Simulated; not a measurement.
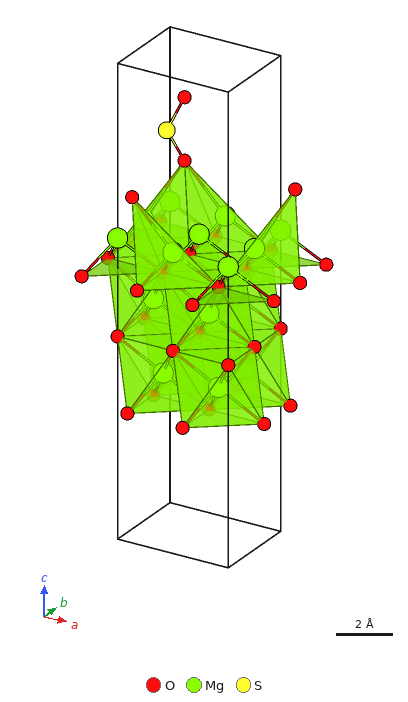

Figure 1. The starting structure (polyhedral view of the cell of the calculation, with the vacuum cut short, seen slightly off an axis; polyhedra are completed across the faces of the cell). An atom can appear more than once, as a periodic image.

Mg12SO14: geometry relaxation (part 1 of 4)

System: Mg12SO14 (slab, 27 atoms in the cell).
Method: DFT PBE+D3(BJ), scalar-relativistic, plane waves, PAW, no spin polarisation.

The structure derives from an entry of the Crystallography Open Database. The input holds or restrains some coordinates. Forces given for the steps count only the free coordinates. It belongs to a series of runs on one base structure; here: 1 SO2 a cell, upright, over a bridge Mg-Mg site.

The input
```yaml
crystal:
  lattice:
    - [5.9506164706, 0.0, 0.0]
    - [-2.9753082353, 5.1533850317, 0.0]
    - [0.0, 0.0, 26.4040225033]
  atoms:
    - { symbol: O, position: [0.1666666667, 0.3333333333, 0.3029841381] }
    - { symbol: O, position: [0.1666666667, 0.8333333333, 0.3029841381] }
    - { symbol: O, position: [0.6666666667, 0.3333333333, 0.3029841381] }
    - { symbol: O, position: [0.6666666667, 0.8333333333, 0.3029841381] }
    - { symbol: Mg, position: [0.3333333333, 0.1666666667, 0.3489871476] }
    - { symbol: Mg, position: [0.3333333333, 0.6666666667, 0.3489871476] }
    - { symbol: Mg, position: [0.8333333333, 0.1666666667, 0.3489871476] }
    - { symbol: Mg, position: [0.8333333333, 0.6666666667, 0.3489871476] }
    - { symbol: O, position: [0.5, 0.5, 0.3949901572] }
    - { symbol: O, position: [0.5, 0.0, 0.3949901572] }
    - { symbol: O, position: [0.0, 0.5, 0.3949901572] }
    - { symbol: O, position: [0.0, 0.0, 0.3949901572] }
    - { symbol: Mg, position: [0.6666666667, 0.3333333333, 0.43739567] }
    - { symbol: Mg, position: [0.6666666667, 0.8333333333, 0.43739567] }
    - { symbol: Mg, position: [0.1666666667, 0.3333333333, 0.43739567] }
    - { symbol: Mg, position: [0.1666666667, 0.8333333333, 0.43739567] }
    - { symbol: O, position: [0.8333333333, 0.6666666667, 0.4888848541] }
    - { symbol: O, position: [0.8333333333, 0.1666666667, 0.4888848541] }
    - { symbol: O, position: [0.3333333333, 0.6666666667, 0.4888848541] }
    - { symbol: O, position: [0.3333333333, 0.1666666667, 0.4888848541] }
    - { symbol: Mg, position: [0.0, 0.5, 0.5318664062] }
    - { symbol: Mg, position: [0.0, 0.0, 0.5318664062] }
    - { symbol: Mg, position: [0.5, 0.5, 0.5318664062] }
    - { symbol: Mg, position: [0.5, 0.0, 0.5318664062] }
    - { symbol: O, position: [0.25, 0.75, 0.6996703837] }
    - { symbol: S, position: [0.1455202195, 0.6299701248, 0.6555369567] }
    - { symbol: O, position: [0.25, 0.75, 0.6113997424] }
basis:
  ecutwfc: 420
kpoints:
  mp_grid: { grid: [3, 3, 1] }
hamiltonian:
  xc: pbe
  dispersion: d3bj
scf:
  occupations: { method: gaussian, width: 0.05 }
output:
  forces: true
  eigenvalues: true
  write_density: true
  write_potential: true
  elf: true
  volumetric_format: npy
relax:
  adjacent_minimum: "off"
  f_tol: 0.04
  max_steps: 100
  constraints: [{ sites: [0, 1, 2, 3, 4, 5, 6, 7, 8, 9, 10, 11] }]
efield:
  axis: 3
  dipole_correction: true
  ramp_width: 0.04
```

Hardware: 4 threads of Arm Neoverse V2, 24 GiB of memory available, shared host.

Launch command:
```bash
dft run input.yaml --threads 4 --pin off --max-ram 10240MiB --backend cpu --events-out ev --progress --plain --runs-dir out
```

The program's output
```
Engine: dft, aarch64-unknown-linux-gnu
Pseudopotentials: kind: paw
Pseudopotential: O, paw, valence charge 6, recommended cutoff 420 eV (normal), O.paw
Pseudopotential: Mg, paw, valence charge 10, recommended cutoff 420 eV (normal), Mg.paw
Pseudopotential: S, paw, valence charge 6, recommended cutoff 420 eV (normal), S.paw
Functional definition: PBE
  parameter kappa = 0.804
  parameter beta = 0.06672455060314922
  exchange = pbe_x(kappa = kappa, mu = beta*pi^2/3)
  correlation = pbe_c(beta = beta)
Crystal: 27 atoms, lattice volume = 809.701 Å³
Basis set: ecut = 420 eV, 15785 PW (Γ), exchange–correlation on 80×80×360 points (8 copies of the dense FFT grid, shifted against one another)
Bands: 132, of which v1, the nominal top of the filled ones, is band 105 counted from 1 (104 counted from 0)
Symmetry: 1 space group operations
Space group: P1 (ITA 1), of the structure as read, at distance tolerance 9.3e-5 Å
k-points: 5 of 9 (time reversal used)
Non-local potential: O, projectors of the file, l = 0: 2, l = 1: 2, l = 2: 1
Non-local potential: Mg, projectors of the file, l = 0: 3, l = 1: 2, l = 2: 1
Non-local potential: S, projectors of the file, l = 0: 2, l = 1: 2, l = 2: 2
PAW form: soft (Blöchl's): semilocal exchange-correlation on the pseudo side does not see the compensation charge
PAW one-centre angular grid: O, 110 points (default); XC on 64 Gauss nodes
PAW one-centre angular grid: Mg, 110 points (default); XC on 64 Gauss nodes
PAW one-centre angular grid: S, 110 points (default); XC on 64 Gauss nodes
Initial density: superposition of atomic densities (neutral atoms: chi_scale 0, normalization atom), corrected by the library's trained network
Initial wavefunctions: pseudopotential atomic-orbital guess
Functional: x = pbe(κ = 0.804, μ = 0.2195149727645171), c = pbe(β = 0.06672455060314922)
SCF iter   1: F=—  HF=-31949.125466 eV  |F-HF|=—  |Δ(HF+E_count)|=         —  Δρ=2.09e-2  dr2=4.65e1  ethr=1.77e-3  p=0.512 e·Å  D=1.14e-1 V/Å  ΔV_dip=-3.02 eV  dr2_dipole=2.07e1  V_vac-E_F(+/−)=6.57/9.59 eV  ⟨swp⟩=10.2  Hψ=3602  notcnv=0  defer=86
efield: sawtooth ramp at fractional position 0.9813 (placed from the atoms, in the widest stretch of the axis that holds none; the zero of the levels goes with the place), width 0.0400; the density the first Hamiltonian is built on has a dipole p = 0.512 e·Å; the dipole correction subtracts the counter field D = 1.14e-1 V/Å, which shifts the + side's vacuum level by -3.02 eV against the − side's; the planar-averaged density in the ramp window peaks in size at 1.7e-5 e/Å³
preconditioner: auto → LDOS  [insulator: Δε(μ)=0.173 eV  Ē_g=13.238 eV  σ=0.050 eV  W_gap=0.83  n_scr=138 (ndim 8)  ℏωp=13.8 eV  f_vac=0.595  D(μ)=9.43/eV (n_scr^D=54)  ε∞_Penn≈2.1  β→1.0]
SCF iter   2: F=—  HF=-32165.719955 eV  |F-HF|=—  |Δ(HF+E_count)|=    2.17e2  Δρ=2.49e-1  dr2=1.20e4  ethr=1.77e-3  p=3.568 e·Å  D=7.97e-1 V/Å  ΔV_dip=-21.05 eV  dr2_dipole=1.12e4  V_vac-E_F(+/−)=-4.53/16.53 eV  ⟨swp⟩=11.6  Hψ=2240  notcnv=0  defer=98  recentre
SCF iter   3: F=—  HF=-31948.314567 eV  |F-HF|=—  |Δ(HF+E_count)|=    2.17e2  Δρ=1.64e-2  dr2=3.39e1  ethr=1.77e-3  p=0.571 e·Å  D=1.28e-1 V/Å  ΔV_dip=-3.37 eV  dr2_dipole=1.56e1  V_vac-E_F(+/−)=6.23/9.59 eV  ⟨swp⟩=6.2  Hψ=1681  notcnv=0  defer=81
SCF iter   4: F=—  HF=-31947.758111 eV  |F-HF|=—  |Δ(HF+E_count)|=   5.56e-1  Δρ=9.14e-3  dr2=1.12e1  ethr=1.77e-3  p=0.496 e·Å  D=1.11e-1 V/Å  ΔV_dip=-2.93 eV  dr2_dipole=6.10e0  V_vac-E_F(+/−)=6.88/9.81 eV  ⟨swp⟩=1.2  Hψ=761  notcnv=0  defer=93
SCF iter   5: F=—  HF=-31947.366823 eV  |F-HF|=—  |Δ(HF+E_count)|=   3.91e-1  Δρ=9.41e-3  dr2=9.49e0  ethr=1.77e-3  p=0.437 e·Å  D=9.77e-2 V/Å  ΔV_dip=-2.58 eV  dr2_dipole=5.43e0  V_vac-E_F(+/−)=7.32/9.91 eV  ⟨swp⟩=2.0  Hψ=783  notcnv=0  defer=109
SCF iter   6: F=—  HF=-31947.549731 eV  |F-HF|=—  |Δ(HF+E_count)|=   1.83e-1  Δρ=2.53e-2  dr2=4.21e1  ethr=1.77e-3  p=0.460 e·Å  D=1.03e-1 V/Å  ΔV_dip=-2.71 eV  dr2_dipole=1.82e1  V_vac-E_F(+/−)=7.38/10.11 eV  ⟨swp⟩=1.2  Hψ=763  notcnv=0  defer=106  recentre
SCF iter   7: F=—  HF=-31947.402589 eV  |F-HF|=—  |Δ(HF+E_count)|=   1.47e-1  Δρ=9.75e-3  dr2=9.75e0  ethr=1.77e-3  p=0.461 e·Å  D=1.03e-1 V/Å  ΔV_dip=-2.72 eV  dr2_dipole=5.65e0  V_vac-E_F(+/−)=7.20/9.93 eV  ⟨swp⟩=2.2  Hψ=728  notcnv=0  defer=106
SCF iter   8: F=—  HF=-31947.449415 eV  |F-HF|=—  |Δ(HF+E_count)|=   4.68e-2  Δρ=9.01e-3  dr2=4.91e0  ethr=1.77e-3  p=0.550 e·Å  D=1.23e-1 V/Å  ΔV_dip=-3.25 eV  dr2_dipole=5.77e-1  V_vac-E_F(+/−)=6.80/10.06 eV  ⟨swp⟩=1.2  Hψ=764  notcnv=0  defer=103
SCF iter   9: F=—  HF=-31947.293278 eV  |F-HF|=—  |Δ(HF+E_count)|=   1.56e-1  Δρ=4.64e-3  dr2=1.12e0  ethr=1.77e-3  p=0.535 e·Å  D=1.19e-1 V/Å  ΔV_dip=-3.16 eV  dr2_dipole=2.65e-4  V_vac-E_F(+/−)=6.88/10.05 eV  ⟨swp⟩=1.4  Hψ=583  notcnv=0  defer=103
SCF iter  10: F=—  HF=-31947.333027 eV  |F-HF|=—  |Δ(HF+E_count)|=   3.97e-2  Δρ=9.25e-3  dr2=8.20e0  ethr=5.31e-4  p=0.591 e·Å  D=1.32e-1 V/Å  ΔV_dip=-3.48 eV  dr2_dipole=4.60e0  V_vac-E_F(+/−)=6.49/9.99 eV  ⟨swp⟩=2.0  Hψ=895  notcnv=0  defer=103  recentre
SCF iter  11: F=—  HF=-31947.271137 eV  |F-HF|=—  |Δ(HF+E_count)|=   6.19e-2  Δρ=4.54e-3  dr2=1.00e0  ethr=5.31e-4  p=0.616 e·Å  D=1.38e-1 V/Å  ΔV_dip=-3.64 eV  dr2_dipole=2.96e-4  V_vac-E_F(+/−)=6.41/10.05 eV  ⟨swp⟩=1.6  Hψ=598  notcnv=0  defer=103
SCF iter  12: F=—  HF=-31947.174175 eV  |F-HF|=—  |Δ(HF+E_count)|=   9.70e-2  Δρ=3.89e-3  dr2=1.26e0  ethr=4.78e-4  p=0.787 e·Å  D=1.76e-1 V/Å  ΔV_dip=-4.64 eV  dr2_dipole=7.59e-1  V_vac-E_F(+/−)=5.38/10.03 eV  ⟨swp⟩=2.4  Hψ=703  notcnv=0  defer=103
SCF iter  13: F=—  HF=-31947.135903 eV  |F-HF|=—  |Δ(HF+E_count)|=   3.83e-2  Δρ=7.89e-4  dr2=1.66e-2  ethr=4.78e-4  p=0.902 e·Å  D=2.02e-1 V/Å  ΔV_dip=-5.32 eV  dr2_dipole=4.82e-3  V_vac-E_F(+/−)=4.74/10.06 eV  ⟨swp⟩=1.6  Hψ=764  notcnv=0  defer=106
SCF iter  14: F=—  HF=-31947.135407 eV  |F-HF|=—  |Δ(HF+E_count)|=   4.96e-4  Δρ=9.05e-4  dr2=4.47e-2  ethr=7.92e-6  p=0.931 e·Å  D=2.08e-1 V/Å  ΔV_dip=-5.49 eV  dr2_dipole=2.11e-2  V_vac-E_F(+/−)=4.58/10.07 eV  ⟨swp⟩=2.8  Hψ=832  notcnv=0  defer=106
SCF iter  15: F=—  HF=-31947.135778 eV  |F-HF|=—  |Δ(HF+E_count)|=   3.71e-4  Δρ=8.34e-4  dr2=3.75e-2  ethr=7.92e-6  p=0.926 e·Å  D=2.07e-1 V/Å  ΔV_dip=-5.47 eV  dr2_dipole=9.05e-3  V_vac-E_F(+/−)=4.61/10.07 eV  ⟨swp⟩=1.8  Hψ=595  notcnv=0  defer=106
SCF iter  16: F=—  HF=-31947.135287 eV  |F-HF|=—  |Δ(HF+E_count)|=   4.91e-4  Δρ=5.78e-4  dr2=1.98e-2  ethr=7.92e-6  p=0.930 e·Å  D=2.08e-1 V/Å  ΔV_dip=-5.49 eV  dr2_dipole=6.65e-3  V_vac-E_F(+/−)=4.59/10.08 eV  ⟨swp⟩=1.2  Hψ=574  notcnv=0  defer=106
SCF iter  17: F=—  HF=-31947.134963 eV  |F-HF|=—  |Δ(HF+E_count)|=   3.23e-4  Δρ=1.66e-4  dr2=5.68e-4  ethr=7.92e-6  p=0.929 e·Å  D=2.08e-1 V/Å  ΔV_dip=-5.48 eV  dr2_dipole=8.05e-5  V_vac-E_F(+/−)=4.59/10.07 eV  ⟨swp⟩=1.0  Hψ=593  notcnv=0  defer=106
SCF iter  18: F=—  HF=-31947.134973 eV  |F-HF|=—  |Δ(HF+E_count)|=   9.08e-6  Δρ=1.16e-4  dr2=6.57e-4  ethr=2.71e-7  p=0.929 e·Å  D=2.08e-1 V/Å  ΔV_dip=-5.48 eV  dr2_dipole=2.44e-4  V_vac-E_F(+/−)=4.59/10.07 eV  ⟨swp⟩=2.4  Hψ=736  notcnv=0  defer=106
SCF iter  19: F=—  HF=-31947.134977 eV  |F-HF|=—  |Δ(HF+E_count)|=   4.77e-6  Δρ=4.70e-5  dr2=8.34e-5  ethr=2.71e-7  p=0.929 e·Å  D=2.08e-1 V/Å  ΔV_dip=-5.48 eV  dr2_dipole=2.25e-5  V_vac-E_F(+/−)=4.59/10.07 eV  ⟨swp⟩=1.0  Hψ=554  notcnv=0  defer=106
SCF iter  20: F=-31947.134975 eV  HF=-31947.134978 eV  |F-HF|=3.00e-6  |Δ(HF+E_count)|=   1.18e-6  Δρ=2.21e-5  dr2=7.24e-6  ethr=1.90e-8  p=0.929 e·Å  D=2.08e-1 V/Å  ΔV_dip=-5.48 eV  dr2_dipole=8.65e-7  V_vac-E_F(+/−)=4.59/10.07 eV  ⟨swp⟩=31.0  Hψ=8492  notcnv=0
SCF 1 converged in 20 iterations: F = -31947.134975 eV  dr2 = 7.24e-6
  greatest PAW one-centre occupation: 1.000 electrons in one spin orbital (limit 2), on the Mg atom at site 12 (counted from 0), in its partial waves of l = 0
relax step   1: F+E_penalty+E_count = -31947.13497549 eV  Δ(F+E_penalty+E_count) = +0.000e0 eV  max|allowed force component| = 1.032e1 eV/Å  Δτ_max = 0.0000 Å  (20 SCF iters, dr2 threshold 4.00e-5 eV, accepted)
Initial density: handed on by an earlier stage of this run
Initial wavefunctions: those handed on with the density
SCF iter   1: F=—  HF=-31948.611341 eV  |F-HF|=—  |Δ(HF+E_count)|=         —  Δρ=1.78e-2  dr2=1.27e1  ethr=3.10e-3  p=0.929 e·Å  D=2.08e-1 V/Å  ΔV_dip=-5.48 eV  dr2_dipole=6.49e0  V_vac-E_F(+/−)=4.64/10.12 eV  ⟨swp⟩=5.6  Hψ=1767  notcnv=0  defer=87
efield: sawtooth ramp at fractional position 0.9813 (handed on by an earlier solve), width 0.0400; the density the first Hamiltonian is built on has a dipole p = 0.929 e·Å; the dipole correction subtracts the counter field D = 2.08e-1 V/Å, which shifts the + side's vacuum level by -5.48 eV against the − side's; the planar-averaged density in the ramp window peaks in size at 3.3e-6 e/Å³
preconditioner: auto → LDOS  [metal: Δε(μ)=0.011 eV  Ē_g=12.320 eV  σ=0.050 eV  W_gap=0.13  n_scr=138 (ndim 8)  ℏωp=13.7 eV  f_vac=0.596  D(μ)=26.86/eV (n_scr^D=194)  β→1.0]
SCF iter   2: F=—  HF=-31948.294558 eV  |F-HF|=—  |Δ(HF+E_count)|=   3.17e-1  Δρ=5.24e-3  dr2=2.46e-1  ethr=3.10e-3  p=0.847 e·Å  D=1.89e-1 V/Å  ΔV_dip=-5.00 eV  dr2_dipole=2.19e-2  V_vac-E_F(+/−)=5.09/10.09 eV  ⟨swp⟩=2.0  Hψ=1002  notcnv=0  defer=107
SCF iter   3: F=—  HF=-31948.369048 eV  |F-HF|=—  |Δ(HF+E_count)|=   7.45e-2  Δρ=3.44e-3  dr2=1.83e-1  ethr=1.17e-4  p=0.852 e·Å  D=1.90e-1 V/Å  ΔV_dip=-5.03 eV  dr2_dipole=2.61e-2  V_vac-E_F(+/−)=5.04/10.07 eV  ⟨swp⟩=3.8  Hψ=1117  notcnv=0  defer=108
SCF iter   4: F=—  HF=-31948.331035 eV  |F-HF|=—  |Δ(HF+E_count)|=   3.80e-2  Δρ=5.97e-4  dr2=8.29e-3  ethr=8.72e-5  p=0.849 e·Å  D=1.90e-1 V/Å  ΔV_dip=-5.01 eV  dr2_dipole=1.67e-3  V_vac-E_F(+/−)=5.07/10.08 eV  ⟨swp⟩=2.4  Hψ=905  notcnv=0  defer=109
SCF iter   5: F=—  HF=-31948.335635 eV  |F-HF|=—  |Δ(HF+E_count)|=   4.60e-3  Δρ=4.50e-4  dr2=4.27e-3  ethr=3.95e-6  p=0.847 e·Å  D=1.89e-1 V/Å  ΔV_dip=-5.00 eV  dr2_dipole=1.54e-3  V_vac-E_F(+/−)=5.08/10.07 eV  ⟨swp⟩=2.0  Hψ=936  notcnv=0  defer=109
SCF iter   6: F=—  HF=-31948.335613 eV  |F-HF|=—  |Δ(HF+E_count)|=   2.18e-5  Δρ=1.79e-4  dr2=8.84e-4  ethr=2.03e-6  p=0.846 e·Å  D=1.89e-1 V/Å  ΔV_dip=-4.99 eV  dr2_dipole=4.36e-4  V_vac-E_F(+/−)=5.08/10.07 eV  ⟨swp⟩=2.2  Hψ=855  notcnv=0  defer=105
SCF iter   7: F=—  HF=-31948.335619 eV  |F-HF|=—  |Δ(HF+E_count)|=   5.85e-6  Δρ=9.77e-5  dr2=2.20e-4  ethr=4.21e-7  p=0.845 e·Å  D=1.89e-1 V/Å  ΔV_dip=-4.98 eV  dr2_dipole=1.07e-4  V_vac-E_F(+/−)=5.09/10.07 eV  ⟨swp⟩=2.0  Hψ=773  notcnv=0  defer=105
SCF iter   8: F=-31948.335624 eV  HF=-31948.335618 eV  |F-HF|=6.17e-6  |Δ(HF+E_count)|=   1.40e-6  Δρ=2.94e-5  dr2=9.41e-6  ethr=4.76e-8  p=0.844 e·Å  D=1.89e-1 V/Å  ΔV_dip=-4.98 eV  dr2_dipole=2.29e-6  V_vac-E_F(+/−)=5.09/10.08 eV  ⟨swp⟩=28.4  Hψ=7497  notcnv=0
SCF 2 converged in 8 iterations: F = -31948.335624 eV  dr2 = 9.41e-6
[... from here on the iterations of each SCF are left out, up to the last one ...]
relax step   2: F+E_penalty+E_count = -31948.33562394 eV  Δ(F+E_penalty+E_count) = -1.201e0 eV  max|allowed force component| = 6.113e0 eV/Å  Δτ_max = 0.1908 Å  (8 SCF iters, dr2 threshold 1.00e-4 eV, accepted)
[... from here on the SCF iterations and repeated set-up lines of each step are left out, up to the last step ...]
SCF 3 converged in 10 iterations: F = -31949.024659 eV  dr2 = 2.60e-5
relax step   3: F+E_penalty+E_count = -31949.02465874 eV  Δ(F+E_penalty+E_count) = -6.890e-1 eV  max|allowed force component| = 3.201e0 eV/Å  Δτ_max = 0.1941 Å  (10 SCF iters, dr2 threshold 1.00e-4 eV, accepted)
SCF 4 converged in 13 iterations: F = -31949.405304 eV  dr2 = 2.57e-5
relax step   4: F+E_penalty+E_count = -31949.40530445 eV  Δ(F+E_penalty+E_count) = -3.806e-1 eV  max|allowed force component| = 1.984e0 eV/Å  Δτ_max = 0.1944 Å  (13 SCF iters, dr2 threshold 1.00e-4 eV, accepted)
SCF 5 converged in 12 iterations: F = -31949.622987 eV  dr2 = 2.32e-5
relax step   5: F+E_penalty+E_count = -31949.62298692 eV  Δ(F+E_penalty+E_count) = -2.177e-1 eV  max|allowed force component| = 8.905e-1 eV/Å  Δτ_max = 0.1947 Å  (12 SCF iters, dr2 threshold 1.00e-4 eV, accepted)
SCF 6 converged in 9 iterations: F = -31949.821112 eV  dr2 = 9.62e-5
relax step   6: F+E_penalty+E_count = -31949.82111196 eV  Δ(F+E_penalty+E_count) = -1.981e-1 eV  max|allowed force component| = 6.309e-1 eV/Å  Δτ_max = 0.1950 Å  (9 SCF iters, dr2 threshold 1.00e-4 eV, accepted)
SCF 7 converged in 8 iterations: F = -31950.041226 eV  dr2 = 3.41e-5
relax step   7: F+E_penalty+E_count = -31950.04122633 eV  Δ(F+E_penalty+E_count) = -2.201e-1 eV  max|allowed force component| = 6.222e-1 eV/Å  Δτ_max = 0.1951 Å  (8 SCF iters, dr2 threshold 8.02e-5 eV, accepted)
SCF 8 converged in 7 iterations: F = -31950.182242 eV  dr2 = 9.01e-5
```

The PBE+D3(BJ) relaxation behind this (27 atoms in its input) took 14 min of wall time on 4 threads of Arm Neoverse V2. The machine was shared, so the time is rough. The program was a development build.
